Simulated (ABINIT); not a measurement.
Related calculations, starting from SrTiO3 (Tausonite).

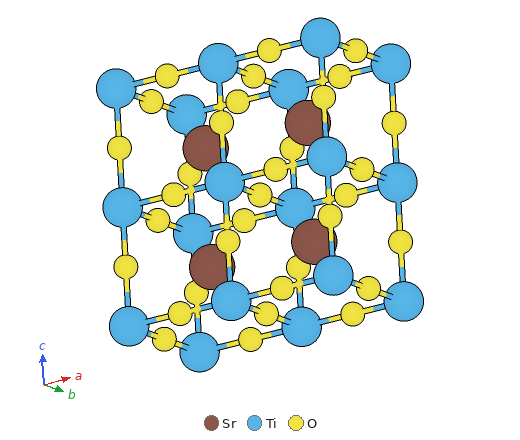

The structure (strontium brown, titanium blue, oxygen yellow). 2×1×2 cells are drawn. Some periodic images of atoms are drawn too.

It takes space group Pm-3m (No. 221, cubic). Conventional cell: a = 3.905 Å, b = 3.905 Å, c = 3.905 Å, α = 90.00°, β = 90.00°, γ = 90.00°. Nearest to Sr lie 12 O at 2.76 Å. Nearest to Ti lie 6 O at 1.95 Å. Nearest to O lie 2 Ti at 1.95 Å and 4 Sr at 2.76 Å. Farther neighbours and most contacts between anions are not listed.

```cif
data_structure
_symmetry_space_group_name_H-M 'P 1'
_symmetry_Int_Tables_number 1
_cell_length_a 3.9053
_cell_length_b 3.9053
_cell_length_c 3.9053
_cell_angle_alpha 90.000
_cell_angle_beta 90.000
_cell_angle_gamma 90.000
_cell_volume 59.56
loop_
_atom_site_label
_atom_site_type_symbol
_atom_site_fract_x
_atom_site_fract_y
_atom_site_fract_z
_atom_site_occupancy
Sr1 Sr 0.50000 0.50000 0.50000 1
Ti2 Ti 0.00000 0.00000 0.00000 1
O3 O 0.50000 0.00000 0.00000 1
O4 O 0.00000 0.50000 0.00000 1
O5 O 0.00000 0.00000 0.50000 1
```

The cell and positions come from the Crystallography Open Database and are kept as given unless a step says otherwise.

G0W0 on PBE (4×4×4 mesh, Godby-Needs plasmon pole), bands and screening cutoff raised together. Program: ABINIT 10.8.3.

| run | 1000 / bands | G0W0 gap (eV) |
| --- | --- | --- |
| 504 bands, screening to 292.8 eV | 1.984 | 3.454 |
| 232 bands, screening to 169 eV | 4.31 | 3.468 |
| 159 bands, screening to 127.6 eV | 6.289 | 3.470 |
| 107 bands, screening to 93.9 eV | 9.346 | 3.459 |

Fit the values against 1000 / bands by a straight line and predict the withheld run, 346 bands, screening to 225.3 eV (1000 / bands = 2.89). How good is the prediction?

Least squares: the means are x = 5.482 and y = 3.463 eV; Σ(x − x̄)(y − ȳ) = 0.01582 and Σ(x − x̄)² = 29.19, so the slope is 0.000542.

G0W0: 3.460 +0.00054 x eV, with an r.m.s. residual of 0.006 eV. It predicts 3.461 eV; the run gave 3.466 eV, a miss of +0.005 eV, 31 % of the range of the series. The form holds roughly.

With all rows in place the slope between neighbours lies between -0.003599 and +0.01324, so the series is no line and its intercept is not to be trusted.

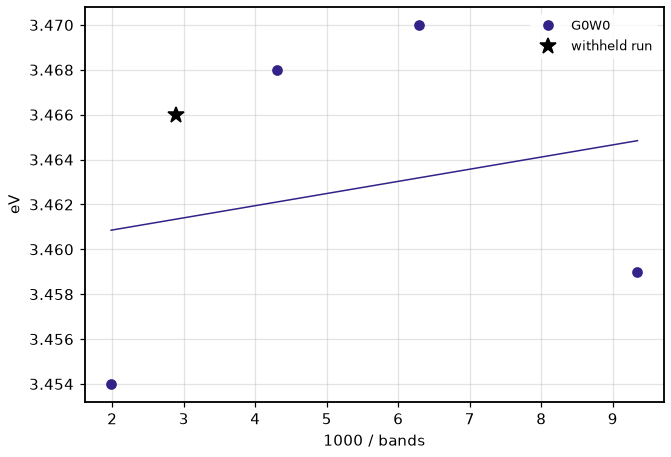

The fit and the withheld run.

Limits: not at the basis limit; no spin-orbit coupling; coarse k mesh.

Wall times in the study that this comes from, which may hold more runs than are used here (ABINIT, PBE, SrTiO3, 5 atoms, cutoff 38 Ha), all on 4 MPI ranks of Arm Neoverse V1, shared host:

| run | k-mesh | bands | screening cutoff | frequencies | wall time |
| --- | --- | --- | --- | --- | --- |
| SCF | 6×6×6 | – | – | – | 37 s |
| states at fixed density | 4×4×4 | 730 | – | – | 3.4 min |
| screening | 4×4×4 | 107 | 3.5 Ha | plasmon pole | 52 s |
| G0W0 self-energy | 4×4×4 | 107 | 3.5 Ha | plasmon pole | 14 s |
| screening | 4×4×4 | 159 | 4.7 Ha | plasmon pole | 88 s |
| G0W0 self-energy | 4×4×4 | 159 | 4.7 Ha | plasmon pole | 26 s |
| screening | 4×4×4 | 232 | 6.2 Ha | plasmon pole | 3.3 min |
| G0W0 self-energy | 4×4×4 | 232 | 6.2 Ha | plasmon pole | 84 s |
| screening | 4×4×4 | 346 | 8.3 Ha | plasmon pole | 7.1 min |
| G0W0 self-energy | 4×4×4 | 346 | 8.3 Ha | plasmon pole | 4.3 min |
| screening | 4×4×4 | 504 | 10.8 Ha | plasmon pole | 18 min |
| G0W0 self-energy | 4×4×4 | 504 | 10.8 Ha | plasmon pole | 14 min |

Each time is that of one step. Some steps read the files of earlier runs, which need not all be listed here.

[Paths, hosts, dates, memory and timing lines, banners, echoed tables and standing remarks are left out of the program output.]

[Logs are printed without paths, hosts, clocks, repeated set-up lines and the standing remarks that a program may print on its own settings, such as how far it seeks lower states.]

[Runs of the session that timed out or met a known fault of the program may be left out.]

[Hosts, paths, dates, database ids (printed as entryN), source tags and the programs' standing remarks are cut or masked in the printed files.]

[G0W0 gaps are taken among the corrected bands and points alone; a level outside them can change the order at an edge.]

[Where the unnamed code stands beside ABINIT at settings called matched, ABINIT's density can come from a denser mesh and the files from another edition; pairs whose starting gaps differed by over 0.03 eV were left out, so agreement reads better than it is.]
